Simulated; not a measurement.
# Direct or indirect: TlBr (Pm-3m)

```cif
data_structure
_symmetry_space_group_name_H-M 'Pm-3m'
_symmetry_Int_Tables_number 221
_cell_length_a 3.9800
_cell_length_b 3.9800
_cell_length_c 3.9800
_cell_angle_alpha 90.000
_cell_angle_beta 90.000
_cell_angle_gamma 90.000
_cell_volume 63.04
loop_
_atom_site_label
_atom_site_type_symbol
_atom_site_symmetry_multiplicity
_atom_site_Wyckoff_symbol
_atom_site_fract_x
_atom_site_fract_y
_atom_site_fract_z
_atom_site_occupancy
Tl1 Tl 1 a 0.00000 0.00000 0.00000 1
Br1 Br 1 b 0.50000 0.50000 0.50000 1
```

Method: PBE, independent particles, without spin-orbit coupling, line width 0.15 eV (Gaussian). The band structure gives a fundamental gap of 1.86 eV. The spectrum of vertical transitions near the edge:

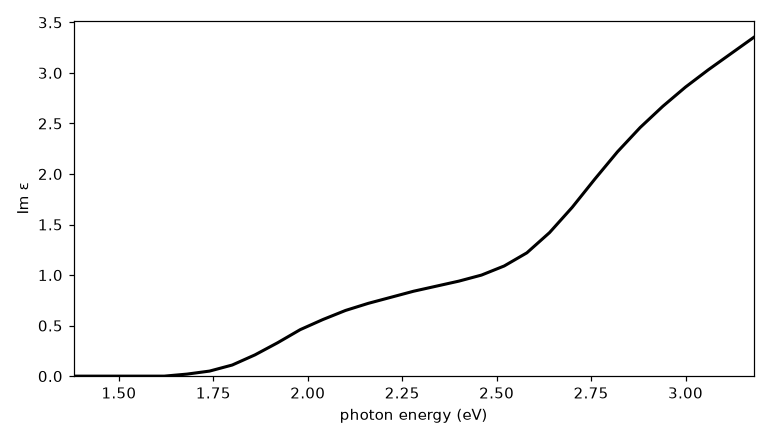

Question: Is the gap direct or indirect, and about where do vertical transitions set in?

Answer: Direct: the band path has its least direct gap at the fundamental one, 1.86 eV, and the curves rise from there. Lines are broadened by 0.15 eV, which spreads the edge.

Run times and hardware (PBE, TlBr, 2 atoms, k-mesh 6×6×6, cutoff 420 eV), all on 4 threads of Arm Neoverse V1, shared host:

| run | dense mesh | wall time |
| --- | --- | --- |
| SCF and bands | – | 1.4 s |
| SCF and optical response | 8×8×8 | 6.3 s |

[Logs are printed without paths, hosts, clocks, repeated set-up lines and the standing remarks that a program may print on its own settings, such as how far it seeks lower states.]
